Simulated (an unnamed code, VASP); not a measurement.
# Cross-check of Mo12HI between VASP and the unnamed code, part 2 of 2

Aim: how closely do two programs agree when they are given the same cell, functional and k mesh?  The structure shown is the end of the VASP relaxation below.

VASP 6.6.1 and the unnamed code.

So far: The structure; VASP: relaxation, PBEsol.

### Step 3. The unnamed code: single point, PBEsol

Level of this step: the unnamed code beside VASP: Kohn-Sham DFT, plane waves, PBEsol (unnamed code).

The unnamed code runs on its default PAW (the set named soft_2) files.

The same cell, functional, mesh and smearing now go to the unnamed code, which takes its cutoff from its data sets.

Input file input.yaml:

```yaml
crystal:
  lattice:
    - [5.44210364, 0.0, 0.0]
    - [-1.81403455, 5.13086451, 0.0]
    - [0.0, 0.0, 24.16905901]
  atoms:
    - { symbol: Mo, position: [0.25, 0.25, 0.2991428] }
    - { symbol: Mo, position: [0.25, 0.75, 0.2991428] }
    - { symbol: Mo, position: [0.75, 0.25, 0.2991428] }
    - { symbol: Mo, position: [0.75, 0.75, 0.2991428] }
    - { symbol: Mo, position: [0.4997551, 0.50164317, 0.3867088] }
    - { symbol: Mo, position: [0.49752325, 0.00245469, 0.38357853] }
    - { symbol: Mo, position: [0.99940233, 0.50062074, 0.38498419] }
    - { symbol: Mo, position: [0.99839063, 0.00027029, 0.38671008] }
    - { symbol: Mo, position: [0.74488449, 0.75512147, 0.47244072] }
    - { symbol: Mo, position: [0.74822405, 0.25769182, 0.47506097] }
    - { symbol: Mo, position: [0.24227325, 0.75174969, 0.47505998] }
    - { symbol: Mo, position: [0.25740556, 0.24258498, 0.47496729] }
    - { symbol: I, position: [0.06878598, 0.43118822, 0.56728657] }
    - { symbol: H, position: [0.56040225, 0.93960295, 0.51668435] }
hamiltonian:
  xc: pbesol
  pseudopotentials: { kind: paw }
kpoints:
  mp_grid: { grid: [4, 4, 1] }
scf:
  occupations: { method: gaussian, width: 0.1 }
  n_extra_bands: 7
efield:
  axis: 3
  dipole_correction: true
  ramp_width: 0.04
output:
  forces: true
  eigenvalues: true
```

Launch:

```sh
$ dft run input.yaml --threads 4 --pin off --max-ram 9216MiB --backend cpu --events-out ev --progress --plain --runs-dir out
```

Numbers of over 12 decimals in the logs are rounded to 6 here.

The log of the run:

```text
scf.n_extra_bands = 7 over 93 filled bands (N_el = 186.0): the run solves 100 bands
Engine: dft, x86_64-unknown-linux-gnu
Pseudopotentials: kind: paw
Pseudopotential: Mo, paw, valence charge 14, recommended cutoff 420 eV (normal), Mo.paw
Pseudopotential: I, paw, valence charge 17, recommended cutoff 420 eV (normal), I.paw
Pseudopotential: H, paw, valence charge 1, recommended cutoff 420 eV (normal), H.paw
Functional definition: PBEsol
  exchange = pbesol_x
  correlation = pbesol_c
Crystal: 14 atoms, lattice volume = 674.865 Å³
Basis set: ecut = 420 eV, 13169 PW (Γ), exchange–correlation on 80×80×324 points (8 copies of the dense FFT grid, shifted against one another)
Bands: 100, of which v1, the nominal top of the filled ones, is band 93 counted from 1 (92 counted from 0)
Symmetry: 1 space group operations
Space group: P1 (ITA 1), of the structure as read, at distance tolerance 8.8e-5 Å
k-points: 10 of 16 (time reversal used)
Non-local potential: Mo, projectors of the file, l = 0: 3, l = 1: 2, l = 2: 2, l = 3: 1
Non-local potential: I, projectors of the file, l = 0: 2, l = 1: 2, l = 2: 2, l = 3: 2
Non-local potential: H, projectors of the file, l = 0: 2, l = 1: 1
PAW form: soft (Blöchl's): semilocal exchange-correlation on the pseudo side does not see the compensation charge
PAW frozen core: Mo, regenerated for the run's functional, and the local potential with it (the file was generated under x = pbe(κ = 0.804, μ = 0.219515), c = pbe(β = 0.066725))
PAW frozen core: I, regenerated for the run's functional, and the local potential with it (the file was generated under x = pbe(κ = 0.804, μ = 0.219515), c = pbe(β = 0.066725))
PAW one-centre angular grid: Mo, 590 points (default); XC on 64 Gauss nodes
PAW one-centre angular grid: I, 590 points (default); XC on 64 Gauss nodes
PAW one-centre angular grid: H, 110 points (default); XC on 64 Gauss nodes
Initial density: superposition of atomic densities (neutral atoms: chi_scale 0, normalization atom), corrected by the library's trained network
Initial wavefunctions: pseudopotential atomic-orbital guess
Functional: x = pbesol(κ = 0.804, μ = 0.123457), c = pbesol(β = 0.046)
SCF iter   1: F=—  HF=-66209.707174 eV  |F-HF|=—  |Δ(HF+E_count)|=         —  Δρ=5.30e-3  dr2=3.02e-1  ethr=1.77e-3  p=0.152 e·Å  D=4.07e-2 V/Å  ΔV_dip=-0.98 eV  dr2_dipole=7.50e-2  V_vac-E_F(+/−)=3.72/4.71 eV  ⟨swp⟩=8.2  Hψ=5082  notcnv=0
efield: sawtooth ramp at fractional position 0.9132 (placed from the atoms, in the widest stretch of the axis that holds none; the zero of the levels goes with the place), width 0.0400; the density the first Hamiltonian is built on has a dipole p = 0.152 e·Å; the dipole correction subtracts the counter field D = 4.07e-2 V/Å, which shifts the + side's vacuum level by -0.98 eV against the − side's; the planar-averaged density in the ramp window peaks in size at 1.6e-5 e/Å³
preconditioner: auto → LDOS  [metal: Δε(μ)=0.046 eV  Ē_g=3.807 eV  σ=0.100 eV  W_gap=0.25  n_scr=116 (ndim 8)  ℏωp=12.8 eV  f_vac=0.612  D(μ)=11.38/eV (n_scr^D=62)  β→1.0]
SCF iter   2: F=—  HF=-66209.690435 eV  |F-HF|=—  |Δ(HF+E_count)|=   1.67e-2  Δρ=2.33e-3  dr2=5.24e-2  ethr=1.62e-4  p=0.106 e·Å  D=2.84e-2 V/Å  ΔV_dip=-0.69 eV  dr2_dipole=1.94e-6  V_vac-E_F(+/−)=3.96/4.64 eV  ⟨swp⟩=2.7  Hψ=2263  notcnv=0  defer=7
SCF iter   3: F=—  HF=-66209.682442 eV  |F-HF|=—  |Δ(HF+E_count)|=   7.99e-3  Δρ=8.77e-4  dr2=1.17e-2  ethr=2.82e-5  p=0.111 e·Å  D=2.98e-2 V/Å  ΔV_dip=-0.72 eV  dr2_dipole=8.08e-5  V_vac-E_F(+/−)=3.92/4.64 eV  ⟨swp⟩=2.3  Hψ=1753  notcnv=0  defer=7
SCF iter   4: F=—  HF=-66209.680085 eV  |F-HF|=—  |Δ(HF+E_count)|=   2.36e-3  Δρ=1.78e-4  dr2=3.55e-4  ethr=6.29e-6  p=0.108 e·Å  D=2.91e-2 V/Å  ΔV_dip=-0.70 eV  dr2_dipole=2.58e-5  V_vac-E_F(+/−)=3.93/4.63 eV  ⟨swp⟩=3.3  Hψ=1991  notcnv=0  defer=7
SCF iter   5: F=—  HF=-66209.680092 eV  |F-HF|=—  |Δ(HF+E_count)|=   7.09e-6  Δρ=5.54e-5  dr2=3.18e-5  ethr=1.91e-7  p=0.108 e·Å  D=2.89e-2 V/Å  ΔV_dip=-0.70 eV  dr2_dipole=3.09e-6  V_vac-E_F(+/−)=3.93/4.63 eV  ⟨swp⟩=2.4  Hψ=1945  notcnv=0  defer=7
SCF iter   6: F=—  HF=-66209.680790 eV  |F-HF|=—  |Δ(HF+E_count)|=   6.98e-4  Δρ=2.34e-5  dr2=7.36e-6  ethr=1.71e-8  p=0.107 e·Å  D=2.88e-2 V/Å  ΔV_dip=-0.70 eV  dr2_dipole=3.76e-7  V_vac-E_F(+/−)=3.93/4.63 eV  ⟨swp⟩=2.6  Hψ=1956  notcnv=0
SCF iter   7: F=—  HF=-66209.680791 eV  |F-HF|=—  |Δ(HF+E_count)|=   1.46e-6  Δρ=7.61e-6  dr2=6.10e-7  ethr=3.96e-9  p=0.107 e·Å  D=2.88e-2 V/Å  ΔV_dip=-0.70 eV  dr2_dipole=4.25e-9  V_vac-E_F(+/−)=3.93/4.63 eV  ⟨swp⟩=2.3  Hψ=1840  notcnv=0
SCF iter   8: F=-66209.680792 eV  HF=-66209.680792 eV  |F-HF|=2.67e-7  |Δ(HF+E_count)|=   4.07e-7  Δρ=3.00e-6  dr2=9.06e-8  ethr=5.38e-11  p=0.107 e·Å  D=2.88e-2 V/Å  ΔV_dip=-0.70 eV  dr2_dipole=7.57e-10  V_vac-E_F(+/−)=3.93/4.63 eV  ⟨swp⟩=12.4  Hψ=5002  notcnv=0
SCF 1 converged in 8 iterations: F = -66209.680792 eV  dr2 = 9.06e-8
  greatest PAW one-centre occupation: 0.999 electrons in one spin orbital (limit 2), on the I atom at site 12 (counted from 0), in its partial waves of l = 2
SCF converged after 8 iterations
Free energy (F): -66209.680792 eV
Harris-Foulkes:  -66209.680792 eV  (|F-HF|=2.67e-7)
Internal energy: -66209.621505 eV  (E = F + TS)
E sigma→0 (E₀):  -66209.651149 eV
Entropy (-TS):   -0.059287 eV (-4.235 meV/atom)
Fermi energy:    3.498694 eV
Dipole field:    D = 0.028737 V/Å  (p = 0.107177 e·Å, saw-weighted, corrected)
Work function:   Φ+ = 3.9315 eV   Φ− = 4.6260 eV
Levels:          The Fermi level and band energies are counted from a zero that moves with the ramp; work functions are not
--- Per-component energies (eV) ---
  E_band       = -4047.280578
  E_kinetic    = 5495.325302
  E_local      = -232371.913469  (includes V_loc(G=0)·N_el)
  E_nonlocal   = 1657.748129
  E_hartree    = 113102.088627
  E_xc         = -2318.038826
  E_vxc        = -2872.559174  (∫ρ·V_xc dr)
  E_paw        = -42466.047391  (= ΣΔE_a)
  E_vpaw       = -2163.873426  (= ΣTr[D̂ρ^β])
  E_aug_tail   = -0.000645  (compensation charges beyond the density's cutoff)
  E_efield     = 0.001540  (sawtooth field / dipole correction)
  E_vefield    = 3.831612  (∫n·V_field dr)
  E_ewald      = 90688.291493
  E_core_change = 2.923734  (= ΣΔE_core)
  E_smearing   = -0.059287  (= −TS)
  E_closure    = -0.000000  (closes the sum)
  Σ components = -66209.680792   (vs F -66209.680792, Δ=0.00e0)
--- Forces (eV/Å), atoms counted from 1 ---
  atom   1  Mo    -0.03829894     0.02754495    -0.25244464
  atom   2  Mo     0.02788537     0.01362401    -0.06037144
  atom   3  Mo    -0.00372069    -0.03113525    -0.05964101
  atom   4  Mo     0.00520037    -0.00330362    -0.33463384
  atom   5  Mo     0.00048714    -0.02713615     0.00017353
  atom   6  Mo     0.00110062     0.00092678     0.10156488
  atom   7  Mo    -0.00968455     0.00519099     0.05664987
  atom   8  Mo     0.02386350     0.00844190    -0.00040424
  atom   9  Mo    -0.01855975     0.01296243     0.16721908
  atom  10  Mo     0.04916738    -0.01037649     0.09532283
  atom  11  Mo     0.02706406    -0.04268458     0.09590079
  atom  12  Mo    -0.09916354     0.07081103     0.13174474
  atom  13  I      0.00453813    -0.00318686     0.06718882
  atom  14  H      0.03012518    -0.02168132    -0.00827702
  max |Σ_I F_I| component: 7.65e-6 eV/Å
--- Band table (eV; the first three rows and the last of 10) ---
  k-point 0: bands = [... 89 lower, 3.6179, 4.1018, 4.2982, 4.4869, 4.8019, 4.8174, 4.8274, 4.8411, ... 3 higher]
  k-point 1: bands = [... 89 lower, 3.2499, 3.3725, 3.5886, 3.7503, 3.9206, 4.1492, 4.4701, 4.5305, ... 3 higher]
  k-point 2: bands = [... 89 lower, 2.7021, 2.7641, 2.8164, 3.2248, 3.4889, 3.7879, 3.8592, 3.9836, ... 3 higher]
  k-point 9: bands = [... 89 lower, 2.6723, 2.6785, 2.7206, 2.7569, 2.9382, 2.9976, 3.2819, 3.6062, ... 3 higher]
```

Elapsed: 10 s, on 4 threads of Intel Xeon Platinum 8488C (Sapphire Rapids), shared host; peak memory 1.8 GiB.

In the SCF lines HF is the Harris–Foulkes energy and dr2 the Hartree energy of the density residual, in eV; the loop may stop once dr2 is under the threshold and the program's other checks hold. Hψ counts applications of the Hamiltonian.

### Step 4. Side by side

Known differences besides the PAW data sets themselves: the data sets hold 186 valence electrons in the unnamed code (default PAW (the set named soft_2) files) and 80 in VASP; the cutoff is 420 eV in the unnamed code and 300 eV in VASP (PREC = Normal, projectors in real space); the unnamed code makes its cores anew for this functional, VASP keeps those of its PBE data sets; VASP leaves aspherical gradient terms in its spheres out (LASPH is not set), the unnamed code keeps them. Total energies have different zeros and are not compared.

Forces on 10 of the 14 atoms, picked by the larger force of the two programs (eV/Å; atoms numbered as in POSCAR):

```csv
atom,"unnamed code x, y, z","VASP x, y, z"
Mo1,"-0.038, 0.028, -0.252","-0.038, 0.027, -0.111"
Mo2,"0.028, 0.014, -0.060","0.036, 0.027, 0.130"
Mo3,"-0.004, -0.031, -0.060","-0.014, -0.043, 0.131"
Mo4,"0.005, -0.003, -0.335","0.005, -0.003, -0.179"
Mo6,"0.001, 0.001, 0.102","-0.007, 0.007, 0.000"
Mo9,"-0.019, 0.013, 0.167","0.000, 0.000, -0.005"
Mo10,"0.049, -0.010, 0.095","-0.004, 0.015, 0.000"
Mo11,"0.027, -0.043, 0.096","-0.015, -0.002, 0.000"
Mo12,"-0.099, 0.071, 0.132","-0.012, 0.009, 0.022"
I13,"0.005, -0.003, 0.067","0.018, -0.012, -0.009"
```

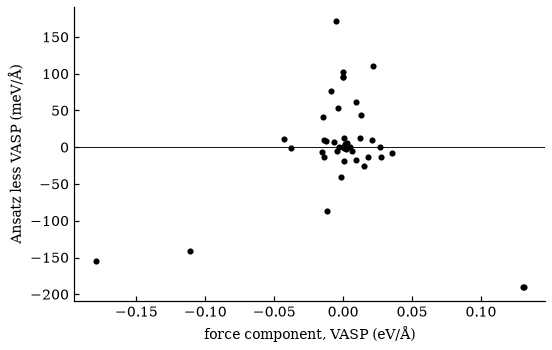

Difference of the force components against their size.

The forces differ by 72 meV/Å r.m.s., which is 156.4 % of the r.m.s. force of 0.05 eV/Å (both taken over all components, held atoms included).

### Step 5. What moves the difference

The difference is large enough to ask for its cause, so further runs change the set-up of one program at a time, as the table lists.

```csv
run,r.m.s. force difference (meV/Å)
as above,72
"cores kept as stored, as VASP does, whose cores stay as stored",72
The unnamed code's larger PAW set (cutoff 1000 eV),72
norm-conserving potentials (cutoff 1088 eV),82
```

Wall times of the further runs, in the table's order: the unnamed code 11 s, the unnamed code 52 s and the unnamed code 42 s, on 4 threads of Intel Xeon Platinum 8488C (Sapphire Rapids), shared host.

### Step 6. Summary of results

* r.m.s. force difference (single point, PBEsol): 72 meV/Å

What this shows: The r.m.s. force difference is 72 meV/Å (single point, PBEsol), beyond the 12 meV/Å picked in this series as the mark of a large difference. For single point, PBEsol: no further run halves the r.m.s. force difference; only the unnamed code's side was varied, and the unnamed code's runs with other potentials lie closer to each other than to VASP, which for this quantity points to VASP's side; this was not tested here. Differences of this kind measure data sets and numerical settings, not the functional's error against experiment.

[Lines on the potential files, build, host, timing and source positions are cut from VASP's logs without a mark.]

[Logs are printed without paths, hosts, clocks, repeated set-up lines and the standing remarks that a program may print on its own settings, such as how far it seeks lower states.]

[Hosts, paths, dates, database ids (printed as entryN), source tags and the programs' standing remarks are cut or masked in the printed files.]
